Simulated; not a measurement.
# Single-point calculation, with input and output: CdCl$_{4}$ (charge −2)

System: CdCl$_{4}$, charge −2.
Method: RKS revPBE-D4/def2-TZVPD.

The geometry comes from this level: PBE0-D4/def2-SVPD.

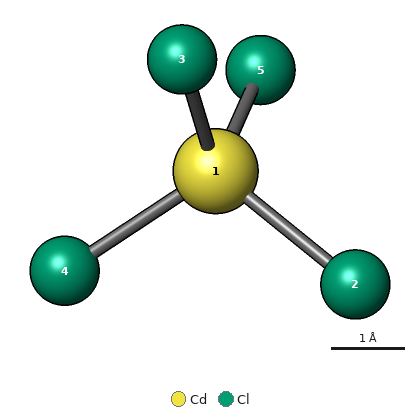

*The input geometry (ball-and-stick view, seen at a tilt; atoms are numbered from 1 in the order of the input). Sticks mark near contacts.*

Bond lengths as drawn: Cd–Cl 2.54 Å.

## Input
```yaml
crystal:
  periodic: [false, false, false]
  atoms:
    - {symbol: Cd, position_ang: [-0.000127, 0.000120, 0.000136]}
    - {symbol: Cl, position_ang: [0.011413, -0.018217, 2.541803]}
    - {symbol: Cl, position_ang: [2.392736, 0.011877, -0.858173]}
    - {symbol: Cl, position_ang: [-1.206950, 2.078589, -0.827046]}
    - {symbol: Cl, position_ang: [-1.197073, -2.072369, -0.856720]}
basis:
  gaussian: {orbitals: def2-TZVPD, initial_orbitals: start.molden}
total_charge: -2
hamiltonian: {xc: {name: revPBE}, dispersion: d4}
scf: {omitted_lower_state_checks: [starts]}
output: {orbitals: {seedname: orbitals}}
```

Run on 4 threads of Arm Neoverse V1, 23 GiB of memory available, shared host.

Launch command:
```bash
dft run in.yaml --threads 4 --pin off --events-out ev --progress --plain --max-ram 3916MiB
```

## Log
```
Functional definition: revPBE
  name "revPBE"
  cite "Zhang & Yang, Phys. Rev. Lett. 80, 890 (1998) doi:10.1103/PhysRevLett.80.890"
  cite "Perdew, Burke & Ernzerhof, Phys. Rev. Lett. 77, 3865 (1996) doi:10.1103/PhysRevLett.77.3865"
  parameter kappa = 1.245
  parameter beta = 0.06672455060314922
  exchange = pbe_x(kappa = kappa, mu = beta*pi^2/3)
  correlation = pbe_c(beta = beta)
these checks for a lower state are left out or cut short: starts
1489 factors; their error is unknown
mean field evaluation 1: about -54656.2353 eV, gradient 1.4e1 eV
mean field evaluation 2: about -54656.3438 eV, gradient 2.1e-1 eV
mean field evaluation 4: about -54656.3279 eV, gradient 4.9e-4 eV
mean field -54656.32788300 eV, -2008.5830023108 hartree, gradient 1.5e-5 eV, S^2 0.000000; 0 other end points of the search recorded, 0 dependent functions left out
reference -54656.32794556 eV, -2008.5830046097 hartree; 45, 45 occupied and 179, 179 virtual orbitals, 1489 factors
Total energy: -54656.79120863 eV, -2008.6000292133 hartree
Checks for a lower state left out: starts
```

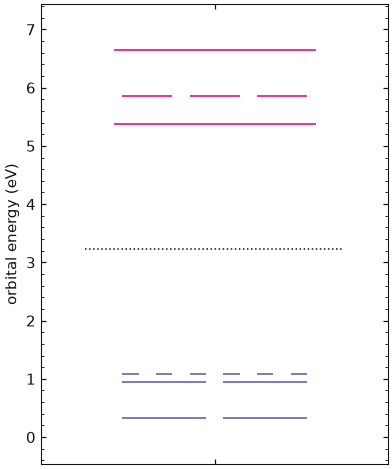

*Orbital energies near the frontier; the dotted line parts filled from empty levels, and levels within 0.02 eV of each other stand side by side.*

Highest filled 1.09 eV, lowest empty 5.38 eV, 4.29 eV apart.

## Summary

| quantity | value |
| --- | --- |
| outcome | converged |
| total energy | −54656.7912 eV |
| mean-field energy | −54656.3279 eV |
| dispersion energy | −0.4633 eV |
| SCF solution under orbital rotations | stable |
| HOMO | 1.09 eV |
| LUMO | 5.38 eV |
| wall time | 2.9 s (CPU time 11 s) |
| peak memory | 0.37 GiB |

A multiply charged ion in the gas phase: its levels are not those in solution or in a crystal. The highest filled orbital lies above zero: either the extra electron isn't bound at this level, or the self-interaction error of the functional lifts the level.
